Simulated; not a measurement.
# Si: one candidate of a structure search

The task: take a trial cell of Si to zero force and stress.

Method: DFT PBE, scalar-relativistic, plane waves, PAW.

### 1 The starting structure

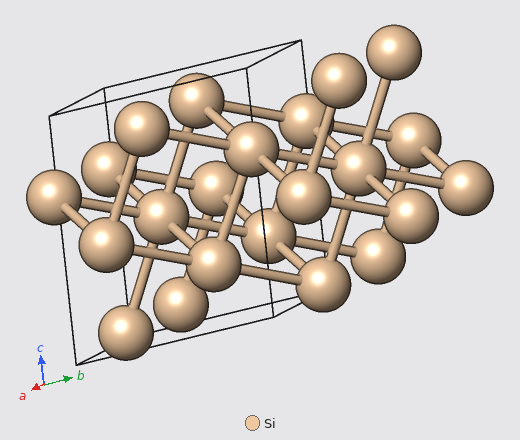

The starting structure, seen slightly off an axis (silicon light orange). 2×2×1 cells are drawn. Atoms on the faces are drawn again on the opposite ones.

Cell or atoms stand a little off a more symmetric structure (Pm-3m at a tolerance of 0.3 Å), so results at this geometry aren't those of that ideal crystal.

Structure file:

```cif
data_structure
_symmetry_space_group_name_H-M 'P 1'
_symmetry_Int_Tables_number 1
_cell_length_a 3.2053
_cell_length_b 3.9326
_cell_length_c 5.0925
_cell_angle_alpha 74.519
_cell_angle_beta 71.845
_cell_angle_gamma 89.412
_cell_volume 58.60
loop_
_atom_site_label
_atom_site_type_symbol
_atom_site_fract_x
_atom_site_fract_y
_atom_site_fract_z
_atom_site_occupancy
Si1 Si 0.59653 0.90380 0.29863 1
Si2 Si 0.40347 0.09620 0.70137 1
Si3 Si 0.18668 0.31634 0.09086 1
Si4 Si 0.00000 0.50000 0.50000 1
Si5 Si 0.81332 0.68366 0.90914 1
```

The cell is invented: 5-, 6-connected net of one element (P-1, No. 2). Lengths come from tabulated atomic sizes and are only a guess.

### 2 The guess as it stands, on a coarse mesh

File input.yaml:

```yaml
crystal:
  lattice:
    - [3.20526796, 0.0, 0.0]
    - [0.04037718, 3.93243315, 0.0]
    - [1.58680525, 1.343056, 4.64886027]
  atoms:
    - { symbol: Si, position: [0.59653097, 0.903795, 0.29863101] }
    - { symbol: Si, position: [0.40346903, 0.096205, 0.70136899] }
    - { symbol: Si, position: [0.186676, 0.31634, 0.090864] }
    - { symbol: Si, position: [0.0, 0.5, 0.5] }
    - { symbol: Si, position: [0.813324, 0.68366, 0.909136] }
basis:
  ecutwfc: 420
kpoints:
  mp_grid: { grid: [6, 4, 4] }
hamiltonian:
  xc: pbe
scf:
  occupations: { method: gaussian, width: 0.1 }
  lower_state_search: "off"
output:
  forces: true
  stress: true
  eigenvalues: true
```

The run is started by

```console
dft run input.yaml --threads 1 --pin off --max-ram 2560MiB --backend cpu --events-out ev --progress --plain --runs-dir out
```

Standard output (excerpt; [...] marks lines left out):

```text
Warning: RAYON_NUM_THREADS=1 ignored (pool sized by the plan → 1); use --threads N
[...]
Pseudopotentials: kind: paw
Pseudopotential: Si, paw, valence charge 4, recommended cutoff 420 eV (normal), Si.paw
Functional definition: PBE
[...]
Crystal: 5 atoms, lattice volume = 58.597 Å³
Basis set: ecut = 420 eV, 1169 PW (Γ), exchange–correlation on 48×54×72 points (8 copies of the dense FFT grid, shifted against one another)
Bands: 15, of which v1, the nominal top of the filled ones, is band 10 counted from 1 (9 counted from 0)
Symmetry: 2 space group operations
Space group: P-1 (ITA 2), of the structure as read, at distance tolerance 3.9e-5 Å
k-points: 52 of 96
[...]
Entropy (-TS):   -0.009167 eV (-1.833 meV/atom)
Fermi energy:    13.484884 eV
[...]
--- Forces (eV/Å), atoms counted from 1 ---
  atom   1  Si    -0.33656137     0.23570416    -0.12962403
  atom   2  Si     0.33656137    -0.23570416     0.12962403
  atom   3  Si     1.91080496    -1.79629718     1.19789317
  atom   4  Si     0.00000000     0.00000000     0.00000000
  atom   5  Si    -1.91080496     1.79629718    -1.19789317
[...]
--- Stress (GPa, compression-positive) ---
       71.781264      -4.765750       2.636427
       -4.765750      65.789153      -3.007574
        2.636427      -3.007574      59.604328
  P = ⅓ Tr σ = 65.7249 GPa (657.249 kbar)
--- Band table (eV; the first three rows and the last of 52) ---
  k-point 0: bands = ["-2.8309", "3.6052", "3.7410", "6.8894", "6.9270", "8.9227", "8.9639", "10.9601", "11.2302", "13.2092", "13.3136", "17.4585", "17.6997", "17.8807", "17.8990"]
[...]
```

Run time: 3.8 s. Hardware: 1 thread of Arm Neoverse V1, shared host; peak memory 0.31 GiB.

From the probe: pressure 65.7 GPa, largest force 2.88 eV/Å, gap on this mesh none (metal). A guess like this is first relaxed loosely on the coarse mesh.

(Part 1 of 3 ends here.)
